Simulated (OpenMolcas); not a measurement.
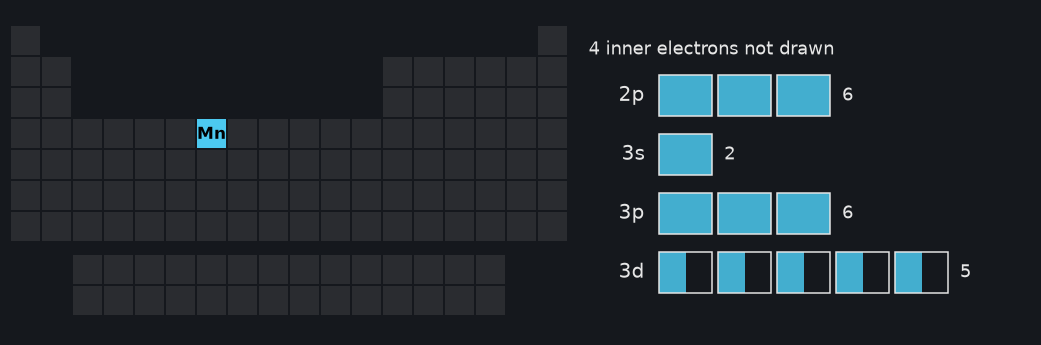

Left, the place of manganese in the periodic table; right, the outer shells of the leading configuration of the lowest level: a box for each of the 2l + 1 orbitals, shaded by the share of the shell that is filled, with the electron count at the right.

**Mn²⁺: multiconfigurational calculation (part 1 of 2)**

System: Mn²⁺, among 6 point charges of −1 e at 1.87 Å, trigonal prism (D3h), axial distortion 1.12, whose field is part of the energies.
Method: state-averaged CASSCF, active space 5 electrons in the shell 3d, basis ANO-RCC-VTZP, DKH2 scalar Hamiltonian, spin-orbit coupling by RASSI with atomic mean-field integrals (OpenMolcas).

## Input
```
&GATEWAY
Coord
1

Mn 0.0 0.0 0.0
Basis=ANO-RCC-VTZP
Group=NoSym
NoMove
AngMom=0.0 0.0 0.0
AMFI
XField
6 Angstrom 0
1.531665 0.000000 1.072802 -1.000000
-0.765832 1.326460 1.072802 -1.000000
-0.765832 -1.326460 1.072802 -1.000000
1.531665 0.000000 -1.072802 -1.000000
-0.765832 1.326460 -1.072802 -1.000000
-0.765832 -1.326460 -1.072802 -1.000000
&SEWARD
&RASSCF
FileOrb=start.orb
Symmetry=1
Spin=6
nActEl=5 0 0
Inactive=9
Ras2=5
CIRoot=1 1 1
SDav=1
CIMx=300
Iter=120 100
PrWF=0.3
OrbListing=Nothing
MaxOrb=0
>>> COPY $Project.JobIph JOB001
&RASSCF
FileOrb=start.orb
Symmetry=1
Spin=4
nActEl=5 0 0
Inactive=9
Ras2=5
CIRoot=24 24 1
SDav=24
CIMx=300
Iter=120 100
PrWF=0.3
OrbListing=Nothing
MaxOrb=0
>>> COPY $Project.JobIph JOB002
&RASSCF
FileOrb=start.orb
Symmetry=1
Spin=2
nActEl=5 0 0
Inactive=9
Ras2=5
CIRoot=75 75 1
SDav=75
CIMx=300
Iter=120 100
PrWF=0.3
OrbListing=Nothing
MaxOrb=0
>>> COPY $Project.JobIph JOB003
&RASSI
NrOfJobIphs=3 1 24 75
1
1 2 3 4 5 6 7 8 9 10 11 12 13 14 15 16 17 18 19 20 21 22 23 24
1 2 3 4 5 6 7 8 9 10 11 12 13 14 15 16 17 18 19 20 21 22 23 24 25 26 27
28 29 30 31 32 33 34 35 36 37 38 39 40 41 42 43 44 45 46 47 48 49 50 51
52 53 54 55 56 57 58 59 60 61 62 63 64 65 66 67 68 69 70 71 72 73 74 75
IphNames
JOB001
JOB002
JOB003
EJob
SpinOrbit
DIPRint=1.0
SOCoupling=1000.0
Subsets=2
Property=9
'ANGMOM' 1 'ANGMOM' 2 'ANGMOM' 3 'MLTPL  1' 1 'MLTPL  1' 2 'MLTPL  1' 3
'AMFI' 1 'AMFI' 2 'AMFI' 3
SOProperty=3
'ANGMOM' 1 'ANGMOM' 2 'ANGMOM' 3
```

The file start.orb holds starting orbitals from an earlier step. A driver script formed the levels outside the program, from RASSI's spin-orbit matrix and the active-space energies, averaged over the components of each term or state.

Hardware: 1 thread of Arm Neoverse V1, 24 GiB of memory available, shared host.

Run as:
```bash
OMP_NUM_THREADS=1 MOLCAS_MEM=1689 MOLCAS_PROJECT=a pymolcas a.inp > a.log  # once for each step of the input, in one work folder
```

## Log (extracts)
```
--- SEWARD ---
Basis set label: MN.ANO-RCC...6S5P3D2F1G.

      Electronic valence basis set:
      ------------------
      Associated Effective Charge  25.000000 au
      Associated Actual Charge     25.000000 au
      Nuclear Model: Point charge

      Shell  nPrim  nBasis  Cartesian Spherical Contaminant
         s      21       6        X
         p      15       5        X
         d      10       3                 X
         f       6       2                 X
         g       4       1                 X
                  Relativistic Douglas-Kroll-Hess integrals:
                    - DKH order of Hamiltonian: 2
                    - DKH order of Properties : 0
                  Atomic mean-field integrals
--- RASSCF ---
Wave function specifications:
      -----------------------------

      Number of closed shell electrons          18
      Number of electrons in active shells       5
      Max number of holes in RAS1 space          0
      Max nr of electrons in RAS3 space          0
      Number of inactive orbitals                9
      Number of active orbitals                  5
      Number of secondary orbitals              45
      Spin quantum number                      2.5
      State symmetry                             1
Orbital specifications:
      -----------------------

      Symmetry species                           1
                                                 a
      Frozen orbitals                            0
      Inactive orbitals                          9
      Active orbitals                            5
      RAS1 orbitals                              0
      RAS2 orbitals                              5
      RAS3 orbitals                              0
      Secondary orbitals                        45
      Deleted orbitals                           0
      Number of basis functions                 59
      Number of CSFs                             1
      Number of root(s) required                 1
      Iter CI   SX   CI       RASSCF       Energy    max ROT     max BLB   max BLB  Level Ln srch  Step   QN
          iter iter root      energy       change     param      element    value   shift minimum  type update
 Nr of preliminary CI iterations:   1
      Total energies have been shifted. Add                -1000.00 au
        1   1   14    1  -159.98072787    0.00E+00   7.73E-02   11  28 1  9.91E-02*  0.29   0.00    SX    NO
        2   1   13    1  -160.00500432   -2.43E-02*  2.20E-02    9  23 1  9.25E-02*  0.41   0.00    SX    NO
        3   1   13    1  -160.00904118   -4.04E-03* -1.21E-02    8  22 1 -3.74E-02*  0.35   0.00    SX    NO
        4   1   13    1  -160.00996334   -9.22E-04*  6.23E-03    9  23 1  2.20E-02*  0.38   0.00    SX    NO
        5   1   12    1  -160.01021762   -2.54E-04*  1.97E-03    8  22 1 -1.11E-02*  0.36   0.67    QN   YES
        6   1    9    1  -160.01030808   -9.05E-05* -6.30E-04   10  22 1  4.93E-04*  0.37   1.03    QN   YES
        7   1    9    1  -160.01030950   -1.41E-06* -3.99E-04   10  22 1  2.03E-04*  0.37   1.63    LS   YES
        8   1    8    1  -160.01030975   -2.51E-07* -5.51E-05    7  21 1  1.78E-04*  0.37   1.00    QN   YES
        9   1    5    1  -160.01030979   -3.76E-08* -1.37E-05   10  27 1 -1.32E-05   0.37   1.09    QN   YES
       10   1    5    1  -160.01030979   -7.45E-10  -9.00E-06    9  23 1 -5.25E-06   0.37   1.29    QN   YES
      Convergence after 10 iterations
       11   1    5    1  -160.01030979   -1.04E-10  -9.00E-06   12  15 1  1.12E-06   0.37   1.29    QN   YES
      Natural orbitals and occupation numbers for root  1
      sym 1:   1.000000   1.000000   1.000000   1.000000   1.000000
::    RASSCF root number  1 Total energy:  -1160.01030979
--- RASSCF ---
Wave function specifications:
      -----------------------------

      Number of closed shell electrons          18
      Number of electrons in active shells       5
      Max number of holes in RAS1 space          0
      Max nr of electrons in RAS3 space          0
      Number of inactive orbitals                9
      Number of active orbitals                  5
      Number of secondary orbitals              45
      Spin quantum number                      1.5
      State symmetry                             1
Orbital specifications:
      -----------------------

      Symmetry species                           1
                                                 a
      Frozen orbitals                            0
      Inactive orbitals                          9
      Active orbitals                            5
      RAS1 orbitals                              0
      RAS2 orbitals                              5
      RAS3 orbitals                              0
      Secondary orbitals                        45
      Deleted orbitals                           0
      Number of basis functions                 59
      Number of CSFs                            24
      Number of root(s) required                24
      Iter CI   SX   CI       RASSCF       Energy    max ROT     max BLB   max BLB  Level Ln srch  Step   QN
          iter iter root      energy       change     param      element    value   shift minimum  type update
 Nr of preliminary CI iterations:   1
      Total energies have been shifted. Add                -1000.00 au
        1   1   12    0  -159.82451119    0.00E+00   1.89E-02   11  28 1 -2.18E-02*  0.37   0.00    SX    NO
        2   1   12    0  -159.82609425   -1.58E-03* -2.12E-03    8  21 1 -2.27E-02*  0.34   0.00    SX    NO
        3   1   12    0  -159.82628938   -1.95E-04*  3.14E-03    7  23 1  6.29E-03*  0.35   0.00    SX    NO
        4   1   11    0  -159.82633239   -4.30E-05*  1.23E-03    9  22 1 -5.34E-03*  0.34   0.00    SX    NO
        5   1   11    0  -159.82634423   -1.18E-05* -5.33E-04    7  23 1  2.45E-03*  0.35   0.65    QN   YES
        6   1    9    0  -159.82634937   -5.14E-06*  1.20E-04   14  18 1  7.67E-05   0.35   1.02    QN   YES
        7   1    7    0  -159.82634942   -4.43E-08*  8.25E-05    9  22 1 -3.71E-05   0.35   1.58    QN   YES
        8   1    5    0  -159.82634943   -8.33E-09   4.77E-06   12  29 1  4.21E-06   0.35   1.03    QN   YES
      Convergence after  8 iterations
        9   1    5    0  -159.82634943   -1.05E-10   4.77E-06    7  23 1  1.97E-06   0.35   1.03    QN   YES
      Natural orbitals and occupation numbers for root  1
      sym 1:   1.068352   0.384630   1.618375   0.931648   0.996995
      Natural orbitals and occupation numbers for root  2
      sym 1:   1.068353   0.931647   0.996995   0.384631   1.618374
      Natural orbitals and occupation numbers for root  3
      sym 1:   1.000000   1.000000   0.995460   1.000000   1.004540
::    RASSCF root number  1 Total energy:  -1159.86948362
::    RASSCF root number  2 Total energy:  -1159.86948361
::    RASSCF root number  3 Total energy:  -1159.86566227
::    RASSCF root number  4 Total energy:  -1159.86566227
::    RASSCF root number  5 Total energy:  -1159.86530434
::    RASSCF root number  6 Total energy:  -1159.86513778
::    RASSCF root number  7 Total energy:  -1159.86478081
::    RASSCF root number  8 Total energy:  -1159.86478081
::    RASSCF root number  9 Total energy:  -1159.86477133
::    RASSCF root number 10 Total energy:  -1159.84301124
::    RASSCF root number 11 Total energy:  -1159.83839925
::    RASSCF root number 12 Total energy:  -1159.83839924
::    RASSCF root number 13 Total energy:  -1159.83086754
::    RASSCF root number 14 Total energy:  -1159.83012100
::    RASSCF root number 15 Total energy:  -1159.83012099
::    RASSCF root number 16 Total energy:  -1159.82991757
::    RASSCF root number 17 Total energy:  -1159.82991757
::    RASSCF root number 18 Total energy:  -1159.76948136
::    RASSCF root number 19 Total energy:  -1159.76948136
::    RASSCF root number 20 Total energy:  -1159.76597338
::    RASSCF root number 21 Total energy:  -1159.76586290
::    RASSCF root number 22 Total energy:  -1159.76536660
::    RASSCF root number 23 Total energy:  -1159.76536659
::    RASSCF root number 24 Total energy:  -1159.76503282
--- RASSCF ---
Wave function specifications:
      -----------------------------

      Number of closed shell electrons          18
      Number of electrons in active shells       5
      Max number of holes in RAS1 space          0
      Max nr of electrons in RAS3 space          0
      Number of inactive orbitals                9
      Number of active orbitals                  5
      Number of secondary orbitals              45
      Spin quantum number                      0.5
      State symmetry                             1
Orbital specifications:
      -----------------------

      Symmetry species                           1
                                                 a
      Frozen orbitals                            0
      Inactive orbitals                          9
      Active orbitals                            5
      RAS1 orbitals                              0
      RAS2 orbitals                              5
      RAS3 orbitals                              0
      Secondary orbitals                        45
      Deleted orbitals                           0
      Number of basis functions                 59
      Number of CSFs                            75
      Number of root(s) required                75
      Iter CI   SX   CI       RASSCF       Energy    max ROT     max BLB   max BLB  Level Ln srch  Step   QN
          iter iter root      energy       change     param      element    value   shift minimum  type update
 Nr of preliminary CI iterations:   1
      Total energies have been shifted. Add                -1000.00 au
        1   1   12    0  -159.71710019    0.00E+00   1.13E-02   13  30 1 -1.33E-02*  0.34   0.00    SX    NO
        2   1   11    0  -159.71769568   -5.95E-04* -1.47E-03    8  21 1 -1.42E-02*  0.33   0.00    SX    NO
        3   1   12    0  -159.71777276   -7.71E-05* -2.11E-03    7  23 1  4.37E-03*  0.33   0.00    SX    NO
        4   1   11    0  -159.71779129   -1.85E-05*  8.47E-04    9  22 1 -3.65E-03*  0.33   0.00    SX    NO
        5   1   10    0  -159.71779689   -5.61E-06* -3.90E-04    7  23 1  1.80E-03*  0.33   0.64    QN   YES
        6   1    8    0  -159.71779965   -2.76E-06* -9.58E-05   10  19 1 -5.94E-05   0.33   1.02    QN   YES
        7   1    7    0  -159.71779967   -2.30E-08* -7.25E-05   10  19 1 -2.66E-05   0.33   1.66    QN   YES
        8   1    5    0  -159.71779968   -5.11E-09   3.14E-06    7  23 1  3.15E-06   0.33   1.03    QN   YES
      Convergence after  8 iterations
        9   1    5    0  -159.71779968   -5.50E-11   3.14E-06    7  23 1  1.47E-06   0.33   1.03    QN   YES
      Natural orbitals and occupation numbers for root  1
      sym 1:   0.978624   0.641027   1.452922   0.639256   1.288172
      Natural orbitals and occupation numbers for root  2
      sym 1:   1.288181   0.639255   1.452916   0.641027   0.978621
      Natural orbitals and occupation numbers for root  3
      sym 1:   0.996217   0.769762   1.459746   0.770247   1.004028
::    RASSCF root number  1 Total energy:  -1159.80719860
::    RASSCF root number  2 Total energy:  -1159.80719860
::    RASSCF root number  3 Total energy:  -1159.80678302
::    RASSCF root number  4 Total energy:  -1159.80678302
::    RASSCF root number  5 Total energy:  -1159.80653365
::    RASSCF root number  6 Total energy:  -1159.80632606
::    RASSCF root number  7 Total energy:  -1159.80498998
::    RASSCF root number  8 Total energy:  -1159.80498998
::    RASSCF root number  9 Total energy:  -1159.80429529
::    RASSCF root number 10 Total energy:  -1159.80429529
::    RASSCF root number 11 Total energy:  -1159.80351418
::    RASSCF root number 12 Total energy:  -1159.80289389
::    RASSCF root number 13 Total energy:  -1159.80287698
::    RASSCF root number 14 Total energy:  -1159.78376952
::    RASSCF root number 15 Total energy:  -1159.78376951
::    RASSCF root number 16 Total energy:  -1159.78075453
::    RASSCF root number 17 Total energy:  -1159.78075453
::    RASSCF root number 18 Total energy:  -1159.77540357
::    RASSCF root number 19 Total energy:  -1159.77273976
::    RASSCF root number 20 Total energy:  -1159.77235367
::    RASSCF root number 21 Total energy:  -1159.77230153
::    RASSCF root number 22 Total energy:  -1159.76877850
::    RASSCF root number 23 Total energy:  -1159.76877850
::    RASSCF root number 24 Total energy:  -1159.76751350
::    RASSCF root number 25 Total energy:  -1159.76751349
::    RASSCF root number 26 Total energy:  -1159.75803521
::    RASSCF root number 27 Total energy:  -1159.75708109
::    RASSCF root number 28 Total energy:  -1159.75708109
::    RASSCF root number 29 Total energy:  -1159.75623836
::    RASSCF root number 30 Total energy:  -1159.75614633
```

(Continued in part 2.) Outcome of the run: converged.

The OpenMolcas run behind this took 28 s (wall time) on one thread of Arm Neoverse V1. The machine was shared with other jobs.
